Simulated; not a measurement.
# Collinear magnetic orders of RbCuF3, part 2 of 2

Wanted: the moments of RbCuF3 and the energy of each order that was tried.

Plane-wave spin-polarised DFT; first run at LDA with U = 6 eV on Cu d; each input names its own settings.

So far, largest site moment (μB): step 2 (run 1 (ferro +)) 0.801; step 3 (order 2, typed as antiferro q=(1/2,1/2,1/2) +−) 0.755.

In doubt: couplings from runs with rigid moments are approximate, which bears on exchange couplings and what follows from them.

**4. Start 3: antiferro q=(0,1/2,1/2) +−**

Level of this step: LDA with U = 6 eV on Cu d; plane-wave spin-polarised DFT, collinear, default PAW files, self-consistent single point.

The density is converged from the given moments; the state reached depends on that start.

To compare like with like, the orbital state of the lowest run so far is carried over.

The cell is doubled to 10 atoms to hold this order.

This run holds the same structure in another cell (a 8.140 → 4.070 Å, b 5.756 → 8.140 Å, α 60.0 → 45.0°, β 45.0 → 90.0°, γ 45.0 → 90.0°).

input.yaml reads:

```yaml
crystal:
  lattice:
    - [4.06999474, 0.0, 0.0]
    - [0.0, 8.13998948, 0.0]
    - [0.0, 4.06999474, 4.06999474]
  atoms:
    - { symbol: Rb, position: [0.5, 0.0, 0.5] }
    - { symbol: Rb, position: [0.5, 0.5, 0.5] }
    - { symbol: Cu, position: [0.0, 0.0, 0.0], spin: 1.0 }
    - { symbol: Cu, position: [0.0, 0.5, 0.0], spin: -1.0 }
    - { symbol: F, position: [0.5, 0.0, 0.0] }
    - { symbol: F, position: [0.5, 0.5, 0.0] }
    - { symbol: F, position: [0.0, 0.75, 0.5] }
    - { symbol: F, position: [0.0, 0.25, 0.5] }
    - { symbol: F, position: [0.0, 0.25, 0.0] }
    - { symbol: F, position: [0.0, 0.75, 0.0] }
magnetization:
  spin_polarized: true
kpoints:
  mp_grid: { grid: [8, 4, 8] }
hamiltonian:
  xc: lda
  hubbard:
    occupation_matrices:
      a1_more:
        matrix:
          - [0.9893, 0.0, 0.0, 0.0002, 0.0]
          - [0.0, 0.998, 0.0, 0.0, 0.0]
          - [0.0, 0.0, 0.9974, 0.0, 0.0]
          - [0.0002, 0.0, 0.0, 0.989, 0.0]
          - [0.0, 0.0, 0.0, 0.0, 0.998]
      a1_less:
        matrix:
          - [0.4329, 0.0, 0.0, -0.3234, 0.0]
          - [0.0, 0.998, 0.0, 0.0, 0.0]
          - [0.0, 0.0, 0.998, 0.0, 0.0]
          - [-0.3234, 0.0, 0.0, 0.8065, 0.0]
          - [0.0, 0.0, 0.0, 0.0, 0.998]
    sites:
      - { site: 2, l: d, u_eff: 6.0, starting_ns: [{ spin: up, occupation_matrix: a1_more }, { spin: down, occupation_matrix: a1_less }] }
      - { site: 3, l: d, u_eff: 6.0, starting_ns: [{ spin: up, occupation_matrix: a1_less }, { spin: down, occupation_matrix: a1_more }] }
    projectors: ortho-atomic
scf:
  occupations: { method: fermi_dirac, width: 0.05 }
  lower_state_search: "off"
checkpoint:
  write: ground.run
  compress: false
  write_wavefunctions: false
  write_every: 100000
```

On the command line:

```
dft run input.yaml --threads 4 --pin off --max-ram 8192MiB --backend cpu --events-out ev --progress --plain --runs-dir out
```

Numbers of over 12 decimals in the logs are rounded to 6 here.

The program printed:

```text
[...]
Crystal: 10 atoms, lattice volume = 134.838 Å³
Basis set: ecut = 420 eV, 2665 PW (Γ)
Bands: 60, of which v1, the nominal top of the filled ones, is band 49 counted from 1 (48 counted from 0)
Symmetry: 8 space group operations
k-points: 65 of 256
[...]
Starting moments: Σ|m| = 2 μB on 2 of 10 sites
[...]
Free energy (F): -24217.160248 eV
[...]
Internal energy: -24217.160200 eV  (E = F + TS)
E sigma→0 (E₀):  -24217.160224 eV
Entropy (-TS):   -0.000048 eV (-0.005 meV/atom)
Fermi energy:    5.710185 eV
[...]
--- Specified on-site occupations, and those of the state reported ---
  electrons in the specified blocks: 18.4102 specified, 18.4039 found
[...]
Occupation matrices written to <dir>
[key lines of the parts left out:]
SCF converged after 14 iterations
Magnetization: 0.0000 μB (49.0000 up, 49.0000 down)
```

Wall time 13 s (4 threads of Arm Neoverse V1, shared host); peak memory 1.1 GiB; 50 s of CPU time.

Site moment by atom:

| atom | site moment (μB) |
| --- | --- |
| Rb1 | 0.000 |
| Rb2 | 0.000 |
| Cu3 | 0.757 |
| Cu4 | -0.757 |
| F5 | -0.017 |
| F6 | 0.017 |
| F7 | 0.000 |
| F8 | 0.000 |
| F9 | 0.000 |
| F10 | 0.000 |

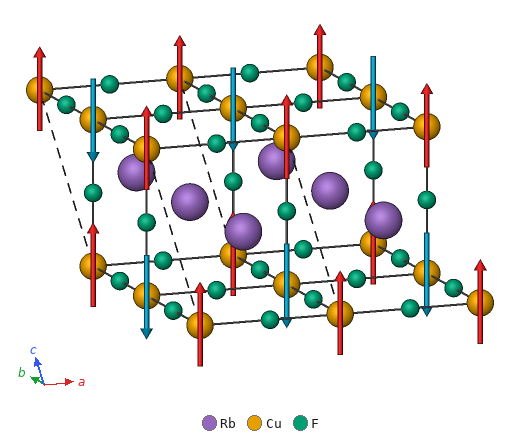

Site moment as arrows, the longest 0.757 μB. Up and down stand for the sign. Arrows give size and sign along the axis of quantisation, drawn up and down the page. The two directions have two colours. 2×1×1 cells are drawn. Some periodic images of atoms are drawn too.

The run ends antiferromagnetic, with moments up to 0.757 μB, 9.93 meV an atom below the first run in free energy.

**5. Start 4: antiferro q=(0,0,1/2) +−**

A self-consistent run from these starting moments shows which magnetic state they lead to.

The shells start from the occupation matrices of the lowest run so far, in the hope that the orders share one orbital state.

This order needs a doubled cell of 10 atoms.

This run holds the same structure in another cell (b 8.140 → 4.070 Å, c 5.756 → 8.140 Å, α 45.0 → 90.0°).

input.yaml, the sections that differ from step 4:

```yaml
crystal:
  lattice:
    - [4.06999474, 0.0, 0.0]
    - [0.0, 4.06999474, 0.0]
    - [0.0, 0.0, 8.13998948]
  atoms:
    - { symbol: Rb, position: [0.5, 0.5, 0.25] }
    - { symbol: Rb, position: [0.5, 0.5, 0.75] }
    - { symbol: Cu, position: [0.0, 0.0, 0.0], spin: 1.0 }
    - { symbol: Cu, position: [0.0, 0.0, 0.5], spin: -1.0 }
    - { symbol: F, position: [0.5, 0.0, 0.0] }
    - { symbol: F, position: [0.5, 0.0, 0.5] }
    - { symbol: F, position: [0.0, 0.0, 0.25] }
    - { symbol: F, position: [0.0, 0.0, 0.75] }
    - { symbol: F, position: [0.0, 0.5, 0.0] }
    - { symbol: F, position: [0.0, 0.5, 0.5] }
kpoints:
  mp_grid: { grid: [8, 8, 4] }
# magnetization, hamiltonian, scf, checkpoint: as in step 4
```

The program printed:

```text
[...]
Crystal: 10 atoms, lattice volume = 134.838 Å³
Basis set: ecut = 420 eV, 2699 PW (Γ)
Bands: 60, of which v1, the nominal top of the filled ones, is band 49 counted from 1 (48 counted from 0)
Symmetry: 8 space group operations
k-points: 75 of 256
[...]
Starting moments: Σ|m| = 2 μB on 2 of 10 sites
[...]
Free energy (F): -24217.170681 eV
[...]
Internal energy: -24217.170160 eV  (E = F + TS)
E sigma→0 (E₀):  -24217.170421 eV
Entropy (-TS):   -0.000521 eV (-0.052 meV/atom)
Fermi energy:    5.721860 eV
[...]
--- Specified on-site occupations, and those of the state reported ---
  electrons in the specified blocks: 18.4102 specified, 18.3909 found
[...]
Occupation matrices written to <dir>
[key lines of the parts left out:]
SCF converged after 35 iterations
Magnetization: 0.0000 μB (49.0000 up, 49.0000 down)
```

It took 33 s on 4 threads; peak memory 1.1 GiB.

The run ends antiferromagnetic, with moments up to 0.779 μB, 11.0 meV an atom below the first run in free energy.

**6. Order 5, typed as antiferro q=(1/2,1/2,1/2) +−**

An open shell under U can end in several orbital states, so this order is run again from the occupation matrices of the lowest run so far.

input.yaml reads:

```yaml
crystal:
  lattice:
    - [8.13998948, 0.0, 0.0]
    - [4.06999474, 4.06999474, 0.0]
    - [4.06999474, 0.0, 4.06999474]
  atoms:
    - { symbol: Rb, position: [0.75, 0.5, 0.5] }
    - { symbol: Rb, position: [0.25, 0.5, 0.5] }
    - { symbol: Cu, position: [0.0, 0.0, 0.0], spin: 1.0 }
    - { symbol: Cu, position: [0.5, 0.0, 0.0], spin: -1.0 }
    - { symbol: F, position: [0.25, 0.0, 0.0] }
    - { symbol: F, position: [0.75, 0.0, 0.0] }
    - { symbol: F, position: [0.75, 0.0, 0.5] }
    - { symbol: F, position: [0.25, 0.0, 0.5] }
    - { symbol: F, position: [0.75, 0.5, 0.0] }
    - { symbol: F, position: [0.25, 0.5, 0.0] }
magnetization:
  spin_polarized: true
kpoints:
  mp_grid: { grid: [4, 8, 8] }
hamiltonian:
  xc: lda
  hubbard:
    occupation_matrices:
      a1_more:
        matrix:
          - [0.9897, 0.0, 0.0, 0.0, 0.0]
          - [0.0, 0.9975, 0.0, 0.0, 0.0]
          - [0.0, 0.0, 0.9975, 0.0, 0.0]
          - [0.0, 0.0, 0.0, 0.9945, 0.0]
          - [0.0, 0.0, 0.0, 0.0, 0.998]
      a1_less:
        matrix:
          - [0.2333, 0.0, 0.0, 0.0, 0.0]
          - [0.0, 0.998, 0.0, 0.0, 0.0]
          - [0.0, 0.0, 0.998, 0.0, 0.0]
          - [0.0, 0.0, 0.0, 0.99, 0.0]
          - [0.0, 0.0, 0.0, 0.0, 0.998]
    sites:
      - { site: 2, l: d, u_eff: 6.0, starting_ns: [{ spin: up, occupation_matrix: a1_more }, { spin: down, occupation_matrix: a1_less }] }
      - { site: 3, l: d, u_eff: 6.0, starting_ns: [{ spin: up, occupation_matrix: a1_less }, { spin: down, occupation_matrix: a1_more }] }
    projectors: ortho-atomic
scf:
  occupations: { method: fermi_dirac, width: 0.05 }
  lower_state_search: "off"
checkpoint:
  write: ground.run
  compress: false
  write_wavefunctions: false
  write_every: 100000
```

The program printed:

```text
[...]
Crystal: 10 atoms, lattice volume = 134.838 Å³
Basis set: ecut = 420 eV, 2685 PW (Γ)
Bands: 60, of which v1, the nominal top of the filled ones, is band 49 counted from 1 (48 counted from 0)
Symmetry: 16 space group operations
k-points: 39 of 256
[...]
Starting moments: Σ|m| = 2 μB on 2 of 10 sites
[...]
Free energy (F): -24217.173836 eV
[...]
Internal energy: -24217.173762 eV  (E = F + TS)
E sigma→0 (E₀):  -24217.173799 eV
Entropy (-TS):   -0.000075 eV (-0.007 meV/atom)
Fermi energy:    5.719652 eV
[...]
--- Specified on-site occupations, and those of the state reported ---
  electrons in the specified blocks: 18.3890 specified, 18.3906 found
[...]
Occupation matrices written to <dir>
[key lines of the parts left out:]
SCF converged after 13 iterations
Magnetization: 0.0000 μB (49.0000 up, 49.0000 down)
```

Run time: 6.2 s. Hardware: 4 threads; peak memory 0.84 GiB.

The run ends antiferromagnetic, with moments up to 0.769 μB, 11.3 meV an atom below the first run in free energy.

It lies 0.656 meV an atom below the earlier run of this order.

**7. Start 6: antiferro q=(0,1/2,1/2) +−**

The same order again, its shells started from the orbital state of the lowest run.

input.yaml, the sections that differ from step 6:

```yaml
crystal:
  lattice:
    - [4.06999474, 0.0, 0.0]
    - [0.0, 8.13998948, 0.0]
    - [0.0, 4.06999474, 4.06999474]
  atoms:
    - { symbol: Rb, position: [0.5, 0.0, 0.5] }
    - { symbol: Rb, position: [0.5, 0.5, 0.5] }
    - { symbol: Cu, position: [0.0, 0.0, 0.0], spin: 1.0 }
    - { symbol: Cu, position: [0.0, 0.5, 0.0], spin: -1.0 }
    - { symbol: F, position: [0.5, 0.0, 0.0] }
    - { symbol: F, position: [0.5, 0.5, 0.0] }
    - { symbol: F, position: [0.0, 0.75, 0.5] }
    - { symbol: F, position: [0.0, 0.25, 0.5] }
    - { symbol: F, position: [0.0, 0.25, 0.0] }
    - { symbol: F, position: [0.0, 0.75, 0.0] }
kpoints:
  mp_grid: { grid: [8, 4, 8] }
# magnetization, hamiltonian, scf, checkpoint: as in step 6
```

The program printed:

```text
[...]
Crystal: 10 atoms, lattice volume = 134.838 Å³
Basis set: ecut = 420 eV, 2665 PW (Γ)
Bands: 60, of which v1, the nominal top of the filled ones, is band 49 counted from 1 (48 counted from 0)
Symmetry: 8 space group operations
k-points: 65 of 256
[...]
Starting moments: Σ|m| = 2 μB on 2 of 10 sites
[...]
Free energy (F): -24217.175786 eV
[...]
Internal energy: -24217.175702 eV  (E = F + TS)
E sigma→0 (E₀):  -24217.175744 eV
Entropy (-TS):   -0.000084 eV (-0.008 meV/atom)
Fermi energy:    5.721408 eV
[...]
--- Specified on-site occupations, and those of the state reported ---
  electrons in the specified blocks: 18.3890 specified, 18.3936 found
[...]
Occupation matrices written to <dir>
[key lines of the parts left out:]
SCF converged after 21 iterations
Magnetization: 0.0000 μB (49.0000 up, 49.0000 down)
```

Elapsed: 19 s, on 4 threads; peak memory 1.1 GiB; 74 s of CPU time.

The run ends antiferromagnetic, with moments up to 0.772 μB, 11.5 meV an atom below the first run in free energy.

It lies 1.55 meV an atom below the earlier run of this order.

**8. Order 7, typed as ferro +**

The same order again, its shells started from the orbital state of the lowest run.

input.yaml reads:

```yaml
crystal:
  lattice:
    - [4.06999474, 0.0, 0.0]
    - [0.0, 4.06999474, 0.0]
    - [0.0, 0.0, 4.06999474]
  atoms:
    - { symbol: Rb, position: [0.5, 0.5, 0.5] }
    - { symbol: Cu, position: [0.0, 0.0, 0.0], spin: 1.0 }
    - { symbol: F, position: [0.5, 0.0, 0.0] }
    - { symbol: F, position: [0.0, 0.0, 0.5] }
    - { symbol: F, position: [0.0, 0.5, 0.0] }
magnetization:
  spin_polarized: true
kpoints:
  mp_grid: { grid: [8, 8, 8] }
hamiltonian:
  xc: lda
  hubbard:
    occupation_matrices:
      a1_more:
        matrix:
          - [0.9897, 0.0, 0.0, 0.0, 0.0]
          - [0.0, 0.9975, 0.0, 0.0, 0.0]
          - [0.0, 0.0, 0.9975, 0.0, 0.0]
          - [0.0, 0.0, 0.0, 0.9945, 0.0]
          - [0.0, 0.0, 0.0, 0.0, 0.998]
      a1_less:
        matrix:
          - [0.2333, 0.0, 0.0, 0.0, 0.0]
          - [0.0, 0.998, 0.0, 0.0, 0.0]
          - [0.0, 0.0, 0.998, 0.0, 0.0]
          - [0.0, 0.0, 0.0, 0.99, 0.0]
          - [0.0, 0.0, 0.0, 0.0, 0.998]
    sites:
      - { site: 1, l: d, u_eff: 6.0, starting_ns: [{ spin: up, occupation_matrix: a1_more }, { spin: down, occupation_matrix: a1_less }] }
    projectors: ortho-atomic
scf:
  occupations: { method: fermi_dirac, width: 0.05 }
  lower_state_search: "off"
checkpoint:
  write: ground.run
  compress: false
  write_wavefunctions: false
  write_every: 100000
```

The program printed:

```text
[...]
Crystal: 5 atoms, lattice volume = 67.419 Å³
Basis set: ecut = 420 eV, 1357 PW (Γ)
Bands: 30, of which v1, the nominal top of the filled ones, is band 25 counted from 1 (24 counted from 0)
Symmetry: 16 space group operations
k-points: 75 of 512
[...]
Starting moments: Σ|m| = 1 μB on 1 of 5 sites
[...]
Free energy (F): -12108.527282 eV
[...]
Internal energy: -12108.525606 eV  (E = F + TS)
E sigma→0 (E₀):  -12108.526444 eV
Entropy (-TS):   -0.001676 eV (-0.335 meV/atom)
Fermi energy:    5.540832 eV
[...]
--- Specified on-site occupations, and those of the state reported ---
  electrons in the specified blocks: 9.1945 specified, 9.1714 found
[...]
Occupation matrices written to <dir>
[key lines of the parts left out:]
SCF converged after 16 iterations
Magnetization: 1.0000 μB (25.0000 up, 24.0000 down)
```

Run time: 6.8 s. Hardware: 4 threads; peak memory 0.54 GiB.

The run ends ferromagnetic, with moments up to 0.815 μB, 0.640 meV an atom above the first run in free energy.

It lies 0.640 meV an atom above the earlier run of this order.

**9. The states side by side**

Lowest of the starts tried; no proof of the ground state. Ranking, by row:

```
                 typed order        final state  order kept  energy over the lowest (meV an atom)  energy (meV a magnetic atom)  largest moment (μB)  net moment (μB a cell)  atoms
  antiferro q=(0,1/2,1/2) +-  antiferromagnetic         yes                                     0                             0                0.772                       0     10
antiferro q=(1/2,1/2,1/2) +-  antiferromagnetic         yes                                 0.195                         0.975                0.769                       0     10
    antiferro q=(0,0,1/2) +-  antiferromagnetic         yes                                 0.511                         2.553                0.779                       0     10
                     ferro +      ferromagnetic         yes                                 11.48                         57.41                0.801                       1      5
```

**10. Do the couplings give these energies?**

Couplings from a run on the lowest state (rigid moments), for some of the shells:

```csv
pair,distance (Å),mean J (meV),range within the shell (meV)
Cu–Cu,4.07,-4.65,13
Cu–Cu,5.76,-0.0777,0.19
Cu–Cu,7.05,0.0149,0
Cu–Cu,8.14,0.116,0.34
Cu–Cu,9.10,0.00365,0.022
```

With E = −Σ J e·e over ordered pairs, summed pair by pair out to 9.97 Å, the orders cost (meV a magnetic atom):

| typed order | self-consistent | from the couplings |
| --- | --- | --- |
| antiferro q=(0,1/2,1/2) +- | 0.0 | 0.0 |
| antiferro q=(1/2,1/2,1/2) +- | 1.0 | 0.8 |
| antiferro q=(0,0,1/2) +- | 2.6 | 3.5 |
| ferro + | 57.4 | 56.2 |

**11. What came out**

```
lowest state found                : antiferromagnetic (typed antiferro q=(0,1/2,1/2) +−)
largest site moment in that state : 0.772 μB
net moment a cell in that state   : 0 μB
next state                        : antiferromagnetic, 0.975 meV a magnetic atom higher
```

**Reading.** Of the runs that finished, the antiferromagnetic state from the start «antiferro q=(0,1/2,1/2) +−» lies lowest, with moments up to 0.772 μB, 0.98 meV a magnetic atom below the next, another antiferromagnetic state. The two lowest states lie so close that the mesh, the functional or spin–orbit coupling could swap them. The moments on Cu change by no more than 4 % between the orders, so they keep their size. The couplings rank the orders as the self-consistent runs do; the largest miss is 1.23 meV, on an order at 57.4 meV.

Caveats: Only free energies at a smearing of 0.05 eV are compared; with states at the Fermi level the differences shift at zero width. Only the starts of this study were tried; further patterns, canted and longer-period orders are not in the ranking. The cell is a computed entry of a database, at its computed volume; whether it is the phase that this substance takes at low temperature was not checked, so the results belong to this structure alone. The program's own search for lower states was off in the run that this rests on.

[Logs and program files are shortened in this print: banners, set-up blocks, solver, clock and traceback lines can be left out without a mark of their own.]

[Logs are printed without paths, hosts, clocks, repeated set-up lines and the standing remarks that a program may print on its own settings, such as how far it seeks lower states.]

[Hosts, paths, dates, database ids (printed as entryN), source tags and the programs' standing remarks are cut or masked in the printed files.]

[Where a cell is said to come from a database of computed structures, the database is the Materials Project.]
